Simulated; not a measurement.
# InP: which structure is lowest, part 2 of 3

Aim: relax 3 candidate structures of InP by the same steps and rank them by energy.

DFT r2SCAN, scalar-relativistic, plane waves, PAW. Earlier steps stand in the parts before.

## Step 3: Full relaxation (candidate A)

input.yaml: that of step 2 with these lines changed.

```diff
@@ -11,3 +11,3 @@
 kpoints:
-  mp_grid: { grid: [6, 6, 6] }
+  mp_grid: { grid: [18, 18, 18] }
 hamiltonian:
@@ -16,3 +16,2 @@
   occupations: { method: gaussian, width: 0.1 }
-  lower_state_search: "off"
 output:
@@ -21 +20,10 @@
   eigenvalues: true
+  write_density: true
+  write_potential: true
+  elf: true
+  volumetric_format: npy
+relax:
+  adjacent_minimum: "off"
+  f_tol: 0.01
+  max_steps: 80
+  cell: { stress_tol: 0.05 }
```

Command:

```sh
dft run input.yaml --threads 1 --pin off --max-ram 3072MiB --backend cpu --events-out ev --progress --plain --runs-dir out
```

What it wrote:

```text
Warning: RAYON_NUM_THREADS=1 ignored (pool sized by the plan → 1); use --threads N
Engine: dft, x86_64-unknown-linux-gnu
[... 4 set-up lines as earlier in the session ...]
  parameter k0 = 0.174
  parameter k1 = 0.065
  parameter a1 = 4.9479
  exchange = r2scan_x(k0 = k0, k1 = k1, a1 = a1)
  correlation = r2scan_c
Crystal: 2 atoms, lattice volume = 42.454 Å³
Basis set: ecut = 500 eV, 1067 PW (Γ), exchange–correlation on 120×120×120 points (64 copies of the dense FFT grid, shifted against one another)
Bands: 13, of which v1, the nominal top of the filled ones, is band 9 counted from 1 (8 counted from 0)
[... 1 set-up line as earlier in the session ...]
Space group: Fm-3m (ITA 225), of the structure as read, at distance tolerance 3.5e-5 Å
k-points: 195 of 5832
Non-local potential: In, projectors of the file, l = 0: 2, l = 1: 2, l = 2: 2, l = 3: 2
Non-local potential: P, projectors of the file, l = 0: 2, l = 1: 2, l = 2: 2
PAW form: soft (Blöchl's): semilocal exchange-correlation on the pseudo side does not see the compensation charge
PAW frozen core: In, regenerated for the run's functional (the file was generated under x = pbe(κ = 0.804, μ = 0.2195149727645171), c = pbe(β = 0.06672455060314922))
PAW frozen core: P, regenerated for the run's functional (the file was generated under x = pbe(κ = 0.804, μ = 0.2195149727645171), c = pbe(β = 0.06672455060314922))
PAW one-centre angular grid: In, 590 points (default); XC on 289 of its mesh's 2783 points in the sphere
PAW one-centre angular grid: P, 302 points (default); XC on 160 Gauss nodes
Initial density: superposition of atomic densities (neutral atoms: chi_scale 0, normalization atom), corrected by the library's trained network
Initial wavefunctions: pseudopotential atomic-orbital guess
Functional: x = r2scan, c = r2scan; τ floored in thin density (d = 2e-4 eV/Å³)
SCF iter   1: F=—  HF=-6371.167129 eV  |F-HF|=—  |Δ(HF+E_count)|=         —  Δρ=7.57e-3  dr2=1.57e-2  dr2_τ=5.37e-3  ethr=1.77e-3  ⟨swp⟩=5.7  Hψ=16369  notcnv=0
preconditioner: auto → Kerker (q_TF=auto, 2.365 Å⁻¹)  [metal: Δε(μ)=0.011 eV  Ē_g=15.639 eV  σ=0.100 eV  W_gap=0.06  n_scr=14 (ndim 8)  ℏωp=24.2 eV  f_vac=0.000  D(μ)=1.24/eV (n_scr^D=14)]
SCF iter   2: F=—  HF=-6371.181952 eV  |F-HF|=—  |Δ(HF+E_count)|=   1.48e-2  Δρ=3.25e-3  dr2=2.53e-3  dr2_τ=1.27e-4  ethr=8.70e-5  ⟨swp⟩=2.3  Hψ=6515  notcnv=0
SCF iter   3: F=—  HF=-6371.182043 eV  |F-HF|=—  |Δ(HF+E_count)|=   9.13e-5  Δρ=1.07e-3  dr2=3.30e-4  dr2_τ=1.24e-5  ethr=1.40e-5  ⟨swp⟩=2.1  Hψ=4294  notcnv=0
SCF iter   4: F=—  HF=-6371.182158 eV  |F-HF|=—  |Δ(HF+E_count)|=   1.15e-4  Δρ=2.02e-4  dr2=2.20e-5  dr2_τ=5.30e-7  ethr=1.83e-6  ⟨swp⟩=2.3  Hψ=4338  notcnv=0
SCF iter   5: F=—  HF=-6371.182156 eV  |F-HF|=—  |Δ(HF+E_count)|=   1.91e-6  Δρ=2.78e-5  dr2=1.12e-7  dr2_τ=3.70e-8  ethr=1.22e-7  ⟨swp⟩=2.1  Hψ=4084  notcnv=0
SCF iter   6: F=-6371.182156 eV  HF=-6371.182156 eV  |F-HF|=4.60e-10  |Δ(HF+E_count)|=   9.65e-8  Δρ=4.03e-6  dr2=5.48e-9  dr2_τ=1.89e-9  ethr=5.56e-10  ⟨swp⟩=12.2  Hψ=19755  notcnv=0
SCF 1 converged in 6 iterations: F = -6371.182156 eV  dr2 = 5.48e-9
relax step   1: F+E_penalty+E_count = -6371.18215633 eV  Δ(F+E_penalty+E_count) = +0.000e0 eV  max|allowed force component| = 3.418e-30 eV/Å  Δτ_max = 0.0000 Å  P = -1.805 GPa  Ω = 42.454 Å³  (6 SCF iters, dr2 threshold 1.00e-7 eV, accepted)
Crystal: 2 atoms, lattice volume = 40.752 Å³
Basis set: ecut = 500 eV, 1037 PW (Γ), exchange–correlation on 120×120×120 points (64 copies of the dense FFT grid, shifted against one another)
Initial density: handed on by an earlier stage of this run
Initial wavefunctions: those handed on with the density
iter 1 solved again at ethr=1.92e-6 eV; its pass at ethr=3.10e-3 eV (dr2=3.46e-4 eV) is discarded
SCF iter   1: F=—  HF=-6371.156118 eV  |F-HF|=—  |Δ(HF+E_count)|=         —  Δρ=7.99e-4  dr2=3.04e-4  dr2_τ=8.39e-3  ethr=1.92e-6  ⟨swp⟩=3.1  Hψ=19927  notcnv=0
preconditioner: auto → Kerker (q_TF=auto, 2.381 Å⁻¹)  [metal: Δε(μ)=0.005 eV  Ē_g=15.744 eV  σ=0.100 eV  W_gap=0.03  n_scr=14 (ndim 8)  ℏωp=24.7 eV  f_vac=0.000  D(μ)=1.20/eV (n_scr^D=14)]
SCF iter   2: F=—  HF=-6371.184433 eV  |F-HF|=—  |Δ(HF+E_count)|=   2.83e-2  Δρ=1.73e-3  dr2=2.02e-3  dr2_τ=2.14e-5  ethr=1.69e-6  ⟨swp⟩=3.0  Hψ=5576  notcnv=0  recentre
SCF iter   3: F=—  HF=-6371.184378 eV  |F-HF|=—  |Δ(HF+E_count)|=   5.56e-5  Δρ=1.65e-3  dr2=1.85e-3  dr2_τ=1.67e-5  ethr=1.69e-6  ⟨swp⟩=1.0  Hψ=2535  notcnv=0
SCF iter   4: F=—  HF=-6371.184326 eV  |F-HF|=—  |Δ(HF+E_count)|=   5.23e-5  Δρ=1.62e-3  dr2=1.67e-3  dr2_τ=1.65e-5  ethr=1.69e-6  ⟨swp⟩=1.0  Hψ=2535  notcnv=0
SCF iter   5: F=—  HF=-6371.184354 eV  |F-HF|=—  |Δ(HF+E_count)|=   2.88e-5  Δρ=1.66e-3  dr2=1.81e-3  dr2_τ=1.83e-5  ethr=1.69e-6  ⟨swp⟩=1.0  Hψ=2539  notcnv=0
SCF iter   6: F=—  HF=-6371.184374 eV  |F-HF|=—  |Δ(HF+E_count)|=   1.93e-5  Δρ=1.72e-3  dr2=1.93e-3  dr2_τ=1.96e-5  ethr=1.69e-6  ⟨swp⟩=1.1  Hψ=2560  notcnv=0
SCF iter   7: F=—  HF=-6371.184337 eV  |F-HF|=—  |Δ(HF+E_count)|=   3.67e-5  Δρ=1.62e-3  dr2=1.70e-3  dr2_τ=1.72e-5  ethr=1.69e-6  ⟨swp⟩=1.1  Hψ=2559  notcnv=0
SCF iter   8: F=—  HF=-6371.184374 eV  |F-HF|=—  |Δ(HF+E_count)|=   3.71e-5  Δρ=1.73e-3  dr2=1.96e-3  dr2_τ=1.87e-5  ethr=1.69e-6  ⟨swp⟩=1.2  Hψ=2580  notcnv=0
SCF iter   9: F=—  HF=-6371.184360 eV  |F-HF|=—  |Δ(HF+E_count)|=   1.42e-5  Δρ=1.69e-3  dr2=1.87e-3  dr2_τ=1.86e-5  ethr=1.69e-6  ⟨swp⟩=1.2  Hψ=2575  notcnv=0
SCF iter  10: F=—  HF=-6371.184347 eV  |F-HF|=—  |Δ(HF+E_count)|=   1.27e-5  Δρ=1.62e-3  dr2=1.71e-3  dr2_τ=1.80e-5  ethr=1.69e-6  ⟨swp⟩=1.2  Hψ=2586  notcnv=0
SCF iter  11: F=—  HF=-6371.184480 eV  |F-HF|=—  |Δ(HF+E_count)|=   1.33e-4  Δρ=1.68e-3  dr2=1.65e-3  dr2_τ=2.72e-5  ethr=1.69e-6  ⟨swp⟩=1.3  Hψ=2597  notcnv=0
SCF iter  12: F=—  HF=-6371.184251 eV  |F-HF|=—  |Δ(HF+E_count)|=   2.29e-4  Δρ=1.46e-3  dr2=1.12e-3  dr2_τ=3.04e-6  ethr=1.69e-6  ⟨swp⟩=1.2  Hψ=2582  notcnv=0
SCF iter  13: F=—  HF=-6371.184014 eV  |F-HF|=—  |Δ(HF+E_count)|=   2.37e-4  Δρ=8.65e-4  dr2=3.38e-4  dr2_τ=2.97e-6  ethr=1.69e-6  ⟨swp⟩=2.0  Hψ=3241  notcnv=0
SCF iter  14: F=—  HF=-6371.184012 eV  |F-HF|=—  |Δ(HF+E_count)|=   2.35e-6  Δρ=1.25e-4  dr2=9.61e-6  dr2_τ=4.32e-7  ethr=1.69e-6  ⟨swp⟩=2.1  Hψ=3423  notcnv=0
SCF iter  15: F=—  HF=-6371.184031 eV  |F-HF|=—  |Δ(HF+E_count)|=   1.97e-5  Δρ=7.19e-5  dr2=1.56e-6  dr2_τ=2.80e-7  ethr=5.34e-8  ⟨swp⟩=2.0  Hψ=3253  notcnv=0
SCF iter  16: F=-6371.184045 eV  HF=-6371.184045 eV  |F-HF|=2.54e-8  |Δ(HF+E_count)|=   1.36e-5  Δρ=1.28e-5  dr2=4.05e-8  dr2_τ=7.42e-9  ethr=1.11e-9  ⟨swp⟩=10.4  Hψ=22115  notcnv=0
SCF 2 converged in 16 iterations: F = -6371.184045 eV  dr2 = 4.05e-8
  Residual-converged pass: ⟨swp⟩=1.0  Hψ=3323  notcnv=0  max |occ|·‖R‖ = 7.1e-9 eV (tolerance 1.0e-8 eV)  dr2=4.05e-8  dr2_τ=7.42e-9  dr2_onsite=1.20e-8  max |Δocc| = 5.7e-11
relax step   2: F+E_penalty+E_count = -6371.18404500 eV  Δ(F+E_penalty+E_count) = -1.889e-3 eV  max|allowed force component| = 3.024e-30 eV/Å  Δτ_max = 0.0000 Å  P = +1.621 GPa  Ω = 40.752 Å³  energy of the carried Pulay correction = +2.011e-4 eV  (16 SCF iters, dr2 threshold 2.00e-7 eV, accepted)
Crystal: 2 atoms, lattice volume = 41.540 Å³
iter 1 solved again at ethr=3.91e-7 eV; its pass at ethr=3.10e-3 eV (dr2=7.04e-5 eV) is discarded
SCF iter   1: F=—  HF=-6371.181657 eV  |F-HF|=—  |Δ(HF+E_count)|=         —  Δρ=4.06e-4  dr2=7.77e-5  dr2_τ=1.91e-3  ethr=3.91e-7  ⟨swp⟩=3.6  Hψ=20315  notcnv=0
preconditioner: auto → Kerker (q_TF=auto, 2.373 Å⁻¹)  [metal: Δε(μ)=0.025 eV  Ē_g=15.669 eV  σ=0.100 eV  W_gap=0.14  n_scr=14 (ndim 8)  ℏωp=24.4 eV  f_vac=0.000  D(μ)=1.26/eV (n_scr^D=14)]
SCF iter   2: F=—  HF=-6371.187804 eV  |F-HF|=—  |Δ(HF+E_count)|=   6.15e-3  Δρ=8.43e-4  dr2=4.92e-4  dr2_τ=5.46e-6  ethr=3.91e-7  ⟨swp⟩=3.0  Hψ=5085  notcnv=0  recentre
SCF iter   3: F=—  HF=-6371.187794 eV  |F-HF|=—  |Δ(HF+E_count)|=   1.03e-5  Δρ=8.22e-4  dr2=4.64e-4  dr2_τ=4.51e-6  ethr=3.91e-7  ⟨swp⟩=1.0  Hψ=2543  notcnv=0
SCF iter   4: F=—  HF=-6371.187787 eV  |F-HF|=—  |Δ(HF+E_count)|=   7.01e-6  Δρ=8.51e-4  dr2=4.63e-4  dr2_τ=4.42e-6  ethr=3.91e-7  ⟨swp⟩=1.1  Hψ=2556  notcnv=0
SCF iter   5: F=—  HF=-6371.187801 eV  |F-HF|=—  |Δ(HF+E_count)|=   1.40e-5  Δρ=9.05e-4  dr2=5.34e-4  dr2_τ=5.32e-6  ethr=3.91e-7  ⟨swp⟩=1.1  Hψ=2566  notcnv=0
SCF iter   6: F=—  HF=-6371.187811 eV  |F-HF|=—  |Δ(HF+E_count)|=   1.07e-5  Δρ=9.54e-4  dr2=5.89e-4  dr2_τ=5.90e-6  ethr=3.91e-7  ⟨swp⟩=1.1  Hψ=2560  notcnv=0
SCF iter   7: F=—  HF=-6371.187800 eV  |F-HF|=—  |Δ(HF+E_count)|=   1.09e-5  Δρ=8.95e-4  dr2=5.18e-4  dr2_τ=5.30e-6  ethr=3.91e-7  ⟨swp⟩=1.1  Hψ=2564  notcnv=0
SCF iter   8: F=—  HF=-6371.187776 eV  |F-HF|=—  |Δ(HF+E_count)|=   2.42e-5  Δρ=7.94e-4  dr2=4.08e-4  dr2_τ=3.48e-6  ethr=3.91e-7  ⟨swp⟩=1.1  Hψ=2566  notcnv=0
SCF iter   9: F=—  HF=-6371.187765 eV  |F-HF|=—  |Δ(HF+E_count)|=   1.16e-5  Δρ=7.27e-4  dr2=3.41e-4  dr2_τ=3.03e-6  ethr=3.91e-7  ⟨swp⟩=1.1  Hψ=2561  notcnv=0
SCF iter  10: F=—  HF=-6371.187756 eV  |F-HF|=—  |Δ(HF+E_count)|=   8.81e-6  Δρ=6.66e-4  dr2=2.83e-4  dr2_τ=2.38e-6  ethr=3.91e-7  ⟨swp⟩=1.1  Hψ=2567  notcnv=0
SCF iter  11: F=—  HF=-6371.187724 eV  |F-HF|=—  |Δ(HF+E_count)|=   3.12e-5  Δρ=4.47e-4  dr2=1.15e-4  dr2_τ=3.85e-6  ethr=3.91e-7  ⟨swp⟩=2.2  Hψ=3227  notcnv=0
SCF iter  12: F=—  HF=-6371.187699 eV  |F-HF|=—  |Δ(HF+E_count)|=   2.55e-5  Δρ=1.10e-4  dr2=2.29e-6  dr2_τ=7.99e-7  ethr=3.91e-7  ⟨swp⟩=2.0  Hψ=3349  notcnv=0
SCF iter  13: F=—  HF=-6371.187700 eV  |F-HF|=—  |Δ(HF+E_count)|=   9.49e-7  Δρ=5.39e-5  dr2=5.27e-7  dr2_τ=1.65e-7  ethr=1.27e-8  ⟨swp⟩=2.3  Hψ=4296  notcnv=0
SCF iter  14: F=-6371.187701 eV  HF=-6371.187701 eV  |F-HF|=4.30e-8  |Δ(HF+E_count)|=   8.07e-7  Δρ=1.76e-5  dr2=6.47e-8  dr2_τ=1.33e-8  ethr=1.11e-9  ⟨swp⟩=10.3  Hψ=22310  notcnv=0
SCF 3 converged in 14 iterations: F = -6371.187701 eV  dr2 = 6.47e-8
relax step   3: F+E_penalty+E_count = -6371.18770083 eV  Δ(F+E_penalty+E_count) = -3.656e-3 eV  max|allowed force component| = 8.875e-31 eV/Å  Δτ_max = 0.0000 Å  P = -0.066 GPa  Ω = 41.540 Å³  energy of the carried Pulay correction = +1.070e-4 eV  (14 SCF iters, dr2 threshold 2.00e-7 eV, accepted)
Crystal: 2 atoms, lattice volume = 41.509 Å³
iter 1 solved again at ethr=1.51e-9 eV; its pass at ethr=3.10e-3 eV (dr2=2.72e-7 eV) is discarded
SCF iter   1: F=—  HF=-6371.187702 eV  |F-HF|=—  |Δ(HF+E_count)|=         —  Δρ=2.70e-5  dr2=2.28e-7  dr2_τ=3.00e-6  ethr=1.51e-9  ⟨swp⟩=3.0  Hψ=18105  notcnv=0
preconditioner: auto → Kerker (q_TF=auto, 2.374 Å⁻¹)  [metal: Δε(μ)=0.026 eV  Ē_g=15.667 eV  σ=0.100 eV  W_gap=0.14  n_scr=14 (ndim 8)  ℏωp=24.5 eV  f_vac=0.000  D(μ)=1.25/eV (n_scr^D=14)]
SCF iter   2: F=—  HF=-6371.187711 eV  |F-HF|=—  |Δ(HF+E_count)|=   9.49e-6  Δρ=3.49e-5  dr2=7.95e-7  dr2_τ=1.71e-8  ethr=1.27e-9  ⟨swp⟩=2.6  Hψ=4545  notcnv=0  recentre
SCF iter   3: F=—  HF=-6371.187711 eV  |F-HF|=—  |Δ(HF+E_count)|=   3.30e-8  Δρ=3.20e-5  dr2=6.69e-7  dr2_τ=8.51e-9  ethr=1.27e-9  ⟨swp⟩=1.0  Hψ=2535  notcnv=0
SCF iter   4: F=—  HF=-6371.187711 eV  |F-HF|=—  |Δ(HF+E_count)|=   4.82e-8  Δρ=2.71e-5  dr2=4.95e-7  dr2_τ=4.49e-9  ethr=1.27e-9  ⟨swp⟩=1.0  Hψ=2536  notcnv=0
SCF iter   5: F=—  HF=-6371.187711 eV  |F-HF|=—  |Δ(HF+E_count)|=   7.86e-9  Δρ=2.71e-5  dr2=4.79e-7  dr2_τ=4.64e-9  ethr=1.27e-9  ⟨swp⟩=1.0  Hψ=2535  notcnv=0
SCF iter   6: F=—  HF=-6371.187711 eV  |F-HF|=—  |Δ(HF+E_count)|=   3.01e-9  Δρ=2.74e-5  dr2=4.92e-7  dr2_τ=5.28e-9  ethr=1.27e-9  ⟨swp⟩=1.0  Hψ=2538  notcnv=0
SCF iter   7: F=—  HF=-6371.187711 eV  |F-HF|=—  |Δ(HF+E_count)|=   2.13e-9  Δρ=2.77e-5  dr2=5.01e-7  dr2_τ=5.13e-9  ethr=1.27e-9  ⟨swp⟩=1.1  Hψ=2548  notcnv=0
SCF iter   8: F=—  HF=-6371.187711 eV  |F-HF|=—  |Δ(HF+E_count)|=   2.46e-9  Δρ=2.80e-5  dr2=5.14e-7  dr2_τ=5.51e-9  ethr=1.27e-9  ⟨swp⟩=1.1  Hψ=2549  notcnv=0
SCF iter   9: F=—  HF=-6371.187711 eV  |F-HF|=—  |Δ(HF+E_count)|=   3.64e-8  Δρ=2.14e-5  dr2=3.03e-7  dr2_τ=4.02e-9  ethr=1.27e-9  ⟨swp⟩=1.3  Hψ=2609  notcnv=0
SCF iter  10: F=-6371.187711 eV  HF=-6371.187711 eV  |F-HF|=3.66e-10  |Δ(HF+E_count)|=   5.78e-8  Δρ=1.54e-6  dr2=3.53e-10  dr2_τ=3.39e-10  ethr=6.01e-11  ⟨swp⟩=10.5  Hψ=21617  notcnv=0
SCF 4 converged in 10 iterations: F = -6371.187711 eV  dr2 = 3.53e-10
relax step   4: F+E_penalty+E_count = -6371.18771112 eV  Δ(F+E_penalty+E_count) = -1.029e-5 eV  max|allowed force component| = 2.728e-30 eV/Å  Δτ_max = 0.0000 Å  P = -0.002 GPa  Ω = 41.509 Å³  energy of the carried Pulay correction = +1.107e-4 eV  (10 SCF iters, dr2 threshold 1.08e-8 eV, accepted)
Initial wavefunctions: pseudopotential atomic-orbital guess (no wavefunctions were taken with the density)
iter 1 solved again at ethr=6.12e-7 eV; its pass at ethr=3.10e-3 eV (dr2=1.10e-4 eV) is discarded
SCF iter   1: F=—  HF=-6371.187609 eV  |F-HF|=—  |Δ(HF+E_count)|=         —  Δρ=1.56e-5  dr2=1.21e-8  dr2_τ=9.12e-8  ethr=6.12e-7  ⟨swp⟩=3.2  Hψ=22710  notcnv=0
eigensolver tolerance schedule: the retry pair's looser diagonalisation over-reported the residual by 9097.40 of it (diagonalisation noise at an unbounded share of the residual, at the tolerance the schedule requests for it); recorded, not acted on — ethr = c·dr2/N_el stays at c = 1.0e-1
preconditioner: auto → Kerker (q_TF=auto, 2.374 Å⁻¹)  [metal: Δε(μ)=0.026 eV  Ē_g=15.668 eV  σ=0.100 eV  W_gap=0.14  n_scr=14 (ndim 8)  ℏωp=24.5 eV  f_vac=0.000  D(μ)=1.25/eV (n_scr^D=14)]
SCF iter   2: F=—  HF=-6371.187609 eV  |F-HF|=—  |Δ(HF+E_count)|=   1.66e-7  Δρ=8.94e-6  dr2=4.35e-9  dr2_τ=3.41e-9  ethr=6.73e-11  ⟨swp⟩=3.9  Hψ=6185  notcnv=0
SCF iter   3: F=—  HF=-6371.187609 eV  |F-HF|=—  |Δ(HF+E_count)|=   2.27e-8  Δρ=3.30e-6  dr2=2.70e-9  dr2_τ=3.77e-10  ethr=2.42e-11  ⟨swp⟩=2.0  Hψ=4409  notcnv=0
SCF iter   4: F=—  HF=-6371.187609 eV  |F-HF|=—  |Δ(HF+E_count)|=   1.11e-9  Δρ=1.39e-6  dr2=5.72e-10  dr2_τ=4.11e-11  ethr=1.50e-11  ⟨swp⟩=2.1  Hψ=3898  notcnv=0
SCF iter   5: F=-6371.187609 eV  HF=-6371.187609 eV  |F-HF|=5.46e-12  |Δ(HF+E_count)|=  3.00e-10  Δρ=2.94e-7  dr2=1.58e-11  dr2_τ=1.92e-12  ethr=1.00e-12  ⟨swp⟩=6.9  Hψ=15991  notcnv=0
SCF 5 converged in 5 iterations: F = -6371.187609 eV  dr2 = 1.58e-11
  Residual-converged pass: ⟨swp⟩=1.0  Hψ=3324  notcnv=0  max |occ|·‖R‖ = 7.1e-9 eV (tolerance 1.0e-8 eV)  dr2=1.58e-11  dr2_τ=1.92e-12  dr2_onsite=9.28e-12  max |Δocc| = 1.1e-10
relax step   5: F+E_penalty+E_count = -6371.18760894 eV  Δ(F+E_penalty+E_count) = +1.022e-4 eV  max|allowed force component| = 4.602e-31 eV/Å  Δτ_max = 0.0000 Å  P = -0.005 GPa  Ω = 41.509 Å³  stress off target by 4.54e-3 GPa  SCF on the basis re-selected at this cell (its energy is not comparable with the rows above)  (5 SCF iters)
basis re-selected at this cell: Δ(F+E_penalty+E_count) = +1.022e-4 eV, ΔP = -0.003 GPa vs the last step (what re-selecting the basis moved, of the pressure what is left beyond the Pulay correction that the steps carried, after the strain that the cell walked since its last selection, with what the two solves' SCF thresholds leave and, on support functions, any second-order correction that the steps lacked; it is no measure of the basis error at this ecutwfc). This SCF's stress stands 4.54e-3 GPa from its target on what of the cell is left free (relax.cell.stress_tol is 5.00e-2 GPa) and its largest allowed force component is 4.60e-31 eV/Å (relax.f_tol is 1.00e-2 eV/Å): within both
SCF converged after 5 iterations
Free energy (F): -6371.187609 eV
Harris-Foulkes:  -6371.187609 eV  (|F-HF|=5.46e-12)
Internal energy: -6371.181364 eV  (E = F + TS)
E sigma→0 (E₀):  -6371.184487 eV
Entropy (-TS):   -0.006245 eV (-3.122 meV/atom)
Fermi energy:    9.417380 eV
--- Per-component energies (eV) ---
  E_band       = -17.870621
  E_kinetic    = 312.574183
  E_local      = -1181.923933  (includes V_loc(G=0)·N_el)
  E_nonlocal   = 401.909059
  E_hartree    = 466.241192
  E_xc         = -258.862533
  E_vxc        = -170.777674  (∫ρ·V_xc dr)
  E_paw        = -4761.267868  (= ΣΔE_a)
  E_vpaw       = -322.143110  (= ΣTr[D̂ρ^β])
  E_aug_tail   = 0.000008  (compensation charges beyond the density's cutoff)
  E_vtau       = 10.008567  (kinetic-family band-sum trace: ∫τ·v_τ [+ j·A + Jᵃ·Aᵃ] dr)
  E_ewald      = -1350.726176
  E_core_change = 0.874704  (= ΣΔE_core)
  E_smearing   = -0.006245  (= −TS)
  E_closure    = 0.000000  (closes the sum)
  Σ components = -6371.187609   (vs F -6371.187609, Δ=0.00e0)
--- Forces (eV/Å), atoms counted from 1 ---
  atom   1  In     0.00000000    -0.00000000     0.00000000
  atom   2  P      0.00000000    -0.00000000     0.00000000
  max |Σ_I F_I| component: 3.81e-30 eV/Å
--- Stress (GPa, compression-positive) ---
       -0.004543      -0.000000       0.000000
       -0.000000      -0.004543      -0.000000
        0.000000      -0.000000      -0.004543
  P = ⅓ Tr σ = -0.0045 GPa (-0.045 kbar)
--- Band table (eV; the first three rows and the last of 195) ---
  k-point 0: bands = ["-5.4441", "-5.4441", "-5.4197", "-5.4197", "-5.4197", "-3.2901", "9.0667", "9.0667", "9.0667", "10.6246", "16.8968", "16.8968", "16.8968"]
  k-point 1: bands = ["-5.4457", "-5.4457", "-5.4198", "-5.4177", "-5.4177", "-3.2491", "8.5828", "9.0737", "9.0737", "11.0484", "16.6204", "16.8964", "16.8964"]
  k-point 2: bands = ["-5.4511", "-5.4511", "-5.4201", "-5.4110", "-5.4110", "-3.1265", "7.6906", "9.0956", "9.0956", "11.7442", "16.1146", "16.6327", "16.6327"]
  k-point 194: bands = ["-5.7167", "-5.4500", "-5.4084", "-5.3774", "-5.2981", "0.1985", "4.5961", "5.0603", "5.5072", "11.8382", "14.7366", "16.0850", "17.1730"]
--- Relaxed structure (4 steps of the walk, 4 accepted, 1 SCFs on fresh bases) ---
  F+E_penalty+E_count = -6371.18760894 eV   max|allowed force component| = 4.602e-31 eV/Å   (the final SCF, on the basis selected at the relaxed cell)
  cell:  # Å, volume = 41.5090 Å³
    - [1.0318128366613572e-33, 2.748130109031025, 2.748130109031025]
    - [2.748130109031025, -2.1018409635694306e-33, 2.748130109031025]
    - [2.748130109031025, 2.748130109031025, 3.541283562862435e-33]
  atoms:
    - { symbol: In, position: [1.8113915690100066e-37, -1.3585436767807752e-37, -6.792718383715243e-37] }
    - { symbol: P, position: [0.5, 0.5, 0.5] }
```

Run time: 41 s. Hardware: 1 thread of Intel Xeon 6975P-C (Granite Rapids), shared host; peak memory 0.63 GiB.

Step by step:

| step | energy from step 1 (eV/cell) | largest force component (eV/Å) | pressure (GPa) | volume (Å³) |
| --- | --- | --- | --- | --- |
| 1 | 0.0000 | 0.0000 | -1.80 | 42.45 |
| 2 | -0.0019 | 0.0000 | 1.62 | 40.75 |
| 3 | -0.0055 | 0.0000 | -0.07 | 41.54 |
| 4 | -0.0056 | 0.0000 | 0.00 | 41.51 |
| 5 | -0.0055 | 0.0000 | 0.00 | 41.51 |

Step 1 is the start. Step 5 repeats the geometry before it on a plane-wave basis chosen anew for that cell, so its energy need not be comparable with the rows above.

Lengths and angles in the start's conventional setting:

|  | before | after | change |
| --- | --- | --- | --- |
| a (Å) | 5.538 | 5.496 | -0.7 % |
| b (Å) | 5.538 | 5.496 | -0.7 % |
| c (Å) | 5.538 | 5.496 | -0.7 % |
| volume (Å³/atom) | 21.23 | 20.75 | -2.2 % |
| shortest distance (Å) | 2.769 | 2.748 | -0.7 % |
| space group (0.01 Å) | Fm-3m | Fm-3m | same |

Forces and stress were held to the start's 48 operations: a distortion of lower symmetry was not tested.

The maps below are laid out on this run's own conventional cell (a, b, c = 5.496, 5.496, 5.496 Å).

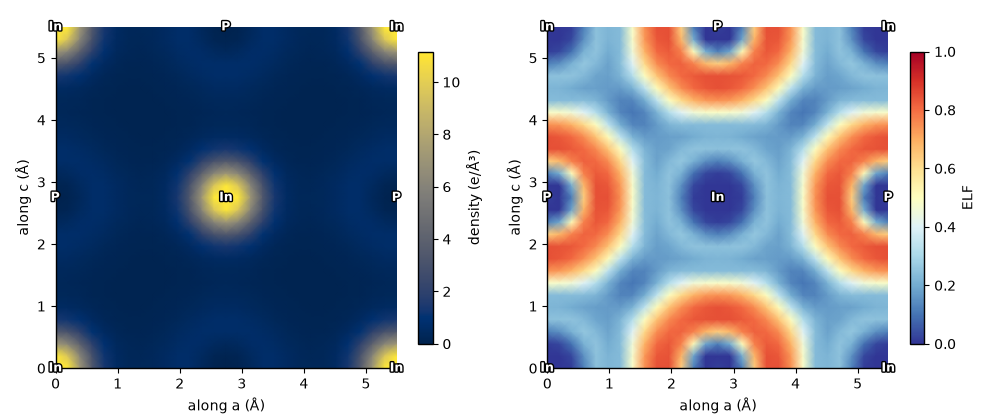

Density (left) and ELF (right) in a lattice plane of the grid's cell (edges 5.50 and 5.50 Å, at 0.000 of the third edge), which holds In and P. Only atoms in the plane are labelled; the density scale stops at 11.17 e/Å³. Both are smooth fields of the valence electrons: close to the nuclei they are not physical.

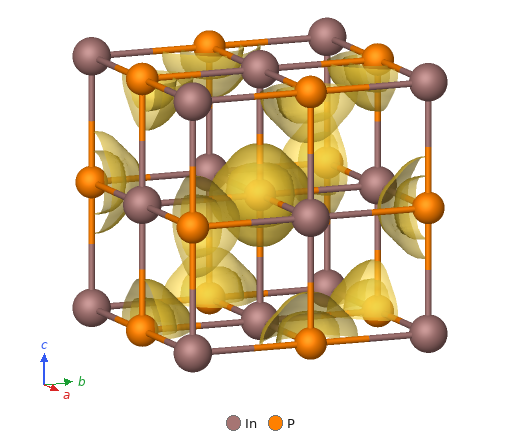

Surface of ELF = 0.79, drawn in one cell.

Maxima of ELF outside the ion cores: 0.85 in the shell around P, 0.8 Å from P.

[end of part 2 of 3]
